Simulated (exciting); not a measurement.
# Core excitons at the I L₃ edge of AgI

Aim: the I L₃ absorption edge of AgI with the electron–hole interaction treated explicitly, and what each term of the kernel does.

Calculated with exciting sodium; X-ray absorption, core-level Bethe-Salpeter equation, exchange and statically screened direct term, Tamm-Dancoff, all-electron LAPW+lo PBE.

The database entry behind the starting cell differs from later determinations by our own check (about 0.3 % short), so it need not match the best structure at ambient conditions.

## 1. Set-up

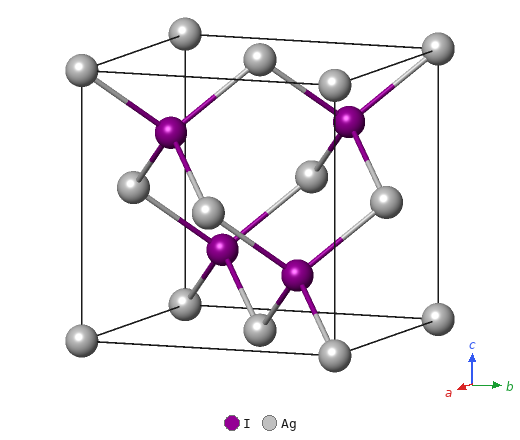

The cell as given, slightly off an axis (iodine purple, silver light grey). This picture shows the conventional cell, with its axes. Bonds to atoms that aren't drawn are left out. Some periodic images of atoms are drawn too.

As a file:

```cif
data_structure
_symmetry_space_group_name_H-M 'P 1'
_symmetry_Int_Tables_number 1
_cell_length_a 4.5771
_cell_length_b 4.5771
_cell_length_c 4.5771
_cell_angle_alpha 60.000
_cell_angle_beta 60.000
_cell_angle_gamma 60.000
_cell_volume 67.80
loop_
_atom_site_label
_atom_site_type_symbol
_atom_site_fract_x
_atom_site_fract_y
_atom_site_fract_z
_atom_site_occupancy
I1 I 0.75000 0.75000 0.75000 1
Ag2 Ag 0.00000 0.00000 0.00000 1
```

Differences between curves are given as r.m.s. difference over r.m.s. height.

## 2. Ground state

The species files are the program's own, with muffin-tin radii set in the input.

input.xml

```
<input>
  <title>AgI</title>
  <structure speciespath="." autormt="false" epslat="1.0e-5">
    <crystal>
      <basevect>0.0000000000 6.1160986012 6.1160986012</basevect>
      <basevect>6.1160986012 0.0000000000 6.1160986012</basevect>
      <basevect>6.1160986012 6.1160986012 0.0000000000</basevect>
    </crystal>
    <species speciesfile="I.xml" rmt="2.300">
      <atom coord="0.7500000000 0.7500000000 0.7500000000"/>
    </species>
    <species speciesfile="Ag.xml" rmt="2.300">
      <atom coord="0.0000000000 0.0000000000 0.0000000000"/>
    </species>
  </structure>
  <groundstate do="fromscratch" xctype="GGA_PBE" ngridk="4 4 4" rgkmax="7" gmaxvr="14" nempty="8" swidth="0.001" maxscl="100" epsengy="1e-5"/>
</input>
```

Command:

```bash
$ OMP_NUM_THREADS=1 mpirun -n 4 exciting
```

What it wrote:

```text
EXCITING SODIUM started
********************************************************************************
* Ground-state run starting from atomic densities                              *
********************************************************************************
+ Starting initialization                                                      +
 Lattice vectors (cartesian) :
      0.0000000000      6.1160986012      6.1160986012
      6.1160986012      0.0000000000      6.1160986012
      6.1160986012      6.1160986012      0.0000000000
 Reciprocal lattice vectors (cartesian) :
     -0.5136595824      0.5136595824      0.5136595824
      0.5136595824     -0.5136595824      0.5136595824
      0.5136595824      0.5136595824     -0.5136595824
 Unit cell volume                           :     457.5656674859
 Brillouin zone volume                      :       0.5421084471
 Species :    1 (I)
     parameters loaded from                 :    I.xml
     name                                   :    iodine
     nuclear charge                         :     -53.00000000
     electronic charge                      :      53.00000000
     atomic mass                            :  231332.69700000
     muffin-tin radius                      :       2.30000000
     # of radial points in muffin-tin       :     400
     atomic positions (lattice) :
       1 :   0.00000000  0.00000000  0.00000000
 Species :    2 (Ag)
     parameters loaded from                 :    Ag.xml
     name                                   :    silver
     nuclear charge                         :     -47.00000000
     electronic charge                      :      47.00000000
     atomic mass                            :  196631.69970000
     muffin-tin radius                      :       2.30000000
     # of radial points in muffin-tin       :     400
     atomic positions (lattice) :
       1 :   0.25000000  0.25000000  0.25000000
 Total number of atoms per unit cell        :       2
 Spin treatment                             :    spin-unpolarised
 Number of Bravais lattice symmetries       :      48
 Number of crystal symmetries               :      24
 k-point grid                               :       4    4    4
 Total number of k-points                   :      10
 k-point set is reduced with crystal symmetries
 R^MT_min * |G+k|_max (rgkmax)              :       7.00000000
 Species with R^MT_min                      :       1 (I)
 Maximum |G+k| for APW functions            :       3.04347826
 Maximum |G| for potential and density      :      14.00000000
 G-vector grid sizes                        :      40    40    40
 Total number of G-vectors                  :   21187
 Maximum angular momentum used for
     APW functions                          :       8
     computing H and O matrix elements      :       8
     potential and density                  :       8
     inner part of muffin-tin               :       2
 Total nuclear charge                       :    -100.00000000
 Total electronic charge                    :     100.00000000
 Total core charge                          :      64.00000000
 Total valence charge                       :      36.00000000
 Number of empty states                     :       8
 Total number of valence states             :      27
 Maximum Hamiltonian size                   :     256
 Maximum number of plane-waves              :     229
 Total number of local-orbitals             :      27
 Exchange-correlation type                  :      20
     Perdew-Burke-Ernzerhof, Phys. Rev. Lett. 77, 3865 (1996)
     Generalised gradient approximation (GGA)
 Smearing scheme                            :    Gaussian
 Smearing width                             :       0.00100000
 Using multisecant Broyden potential mixing
+ Ending initialization                                                        +
********************************************************************************
* Groundstate module started                                                   *
********************************************************************************
 Output level for this task is set to normal
+ Self-consistent loop started                                                 +
 Density and potential initialised from atomic data
+ SCF iteration number :    1                                                  +
 Total energy                               :    -12432.32913934
 _______________________________________________________________
 Fermi energy                               :         0.14338497
 Kinetic energy                             :     13112.37276659
 Coulomb energy                             :    -25213.60151281
 Exchange energy                            :      -325.72614324
 Correlation energy                         :        -5.37424988
 DOS at Fermi energy (states/Ha/cell)       :         0.00000000
 Electron charges :
     core                                   :        64.00000000
     core leakage                           :         0.00118170
     valence                                :        36.00000000
     interstitial                           :         4.87290996
     charge in muffin-tin spheres :
                  atom     1     I          :        49.98932493
                  atom     2    Ag          :        45.13776511
     total charge in muffin-tins            :        95.12709004
     total charge                           :       100.00000000
 Estimated fundamental gap                  :         0.04380898
        valence-band maximum at    1      0.0000  0.0000  0.0000
     conduction-band minimum at    1      0.0000  0.0000  0.0000
[... further iterations ...]
| Convergence targets achieved. Performing final SCF iteration                 +
 Total energy                               :    -12436.37069532
 _______________________________________________________________
 Fermi energy                               :         0.12525270
 Kinetic energy                             :     13108.83413491
 Coulomb energy                             :    -25214.02439929
 Exchange energy                            :      -325.80468868
 Correlation energy                         :        -5.37574226
 DOS at Fermi energy (states/Ha/cell)       :         0.00000000
 Electron charges :
     core                                   :        64.00000000
     core leakage                           :         0.00117821
     valence                                :        36.00000000
     interstitial                           :         4.83700495
     charge in muffin-tin spheres :
                  atom     1     I          :        49.94039886
                  atom     2    Ag          :        45.22259618
     total charge in muffin-tins            :        95.16299505
     total charge                           :       100.00000000
 Estimated fundamental gap                  :         0.04797228
        valence-band maximum at    1      0.0000  0.0000  0.0000
     conduction-band minimum at    1      0.0000  0.0000  0.0000
+ Self-consistent loop stopped                                                 +
 STATE.OUT is written
********************************************************************************
* Groundstate module stopped                                                   *
********************************************************************************
 Total time spent (seconds)                 :        23.71
| EXCITING SODIUM stopped                                                      =
```

It took 26 s on 4 MPI ranks of Arm Neoverse V1, shared host.

The mesh shows a gap of 1.31 eV. Core levels (Dirac, from the valence top):

| atom | level | energy (eV) |
| --- | --- | --- |
| I | 2s1/2 | -5085.5 |
| I | 2p1/2 | -4771.0 |
| I | 2p3/2 | -4472.2 |
| I | 3s1/2 | -1022.1 |
| I | 3p1/2 | -892.1 |
| I | 3p3/2 | -835.9 |
| I | 3d3/2 | -607.0 |
| I | 3d5/2 | -595.1 |
| I | 4s1/2 | -175.0 |
| I | 4p1/2 | -129.7 |
| I | 4p3/2 | -118.7 |

## 3. A richer basis for the empty states

Each species file gets more local orbitals, built from u and its energy derivative at 0.15 Ha and u at 0.9 Ha.

input.xml is that of step 2.

SPECIES.xml, added lines

```
<lo l="L">  <!-- L = 0, 1, 2 -->
  <wf matchingOrder="0" trialEnergy="0.1500" searchE="false"/>
  <wf matchingOrder="1" trialEnergy="0.1500" searchE="false"/>
  <wf matchingOrder="0" trialEnergy="0.9000" searchE="false"/>
</lo>
```

Command:

```bash
$ OMP_NUM_THREADS=1 mpirun -n 4 exciting
```

What it wrote:

```text
EXCITING SODIUM started
********************************************************************************
* Ground-state run starting from atomic densities                              *
********************************************************************************
+ Starting initialization                                                      +
[... lattice and species ...]
 Spin treatment                             :    spin-unpolarised
 Number of Bravais lattice symmetries       :      48
[...]
valence-band maximum at    1      0.0000  0.0000  0.0000
     conduction-band minimum at    1      0.0000  0.0000  0.0000
+ Self-consistent loop stopped                                                 +
 STATE.OUT is written
********************************************************************************
* Groundstate module stopped                                                   *
********************************************************************************
 Total time spent (seconds)                 :        17.77
| EXCITING SODIUM stopped                                                      =
[key lines of the parts left out:]
Total energy                               :    -12436.37114830
Fermi energy                               :         0.12568839
```

It took 20 s on 4 MPI ranks.

Against the first ground state the total energy moves by -6 meV an atom and the gap by -0.01 eV.

[end of part 1 of 3]

[Banner, clock and machine lines of the logs are left out without a mark of their own.]

[Logs are printed without paths, hosts, clocks, repeated set-up lines and the standing remarks that a program may print on its own settings, such as how far it seeks lower states.]

[Hosts, paths, dates, database ids (printed as entryN), source tags and the programs' standing remarks are cut or masked in the printed files.]
